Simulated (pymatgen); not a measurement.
# Replacing O by S in Sr₂Nb₂O₇: what the powder lines tell

Sr₂Nb₂O₇ in the orthorhombic space group Cmc2₁, with a = 3.933 Å, b = 26.726 Å and c = 5.683 Å. Kinematic patterns for neutrons of 2.0775 Å, with 40 % of the O atoms replaced at random by S. Each pattern is scaled to its strongest line.

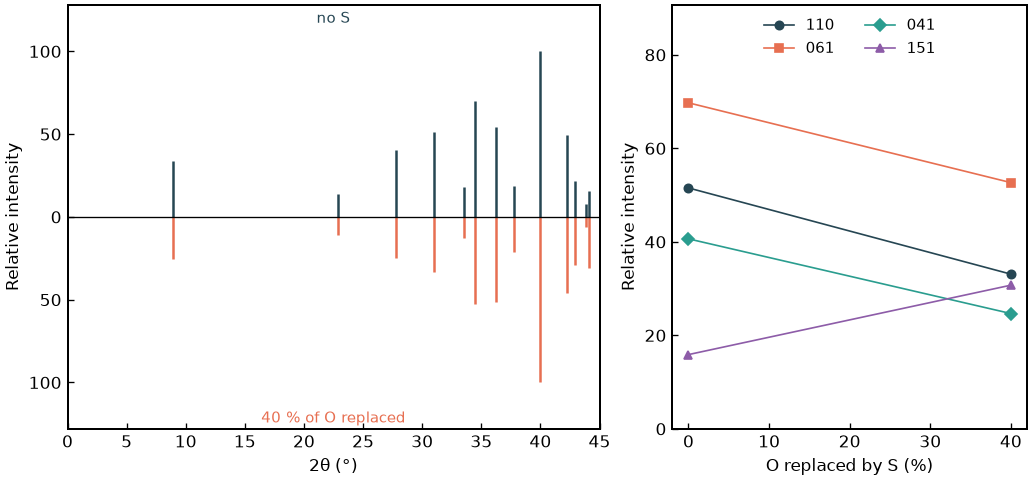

(110) at 30.97° changes most, from 52 % of the strongest line to 33 %. For neutrons O has a scattering length of 5.8 fm and S one of 2.8 fm, so the site's average goes to 4.6 fm. The cell was kept fixed, so the lines stay where they are; in a real solid solution the lattice constants would change too and shift them.

Values given without a source come from calculations.

Run times and hardware (pymatgen, neutron powder pattern, Sr2Nb2O7): 2 runs, 1.5 s each, on 1 thread of Arm Neoverse V1, shared host.
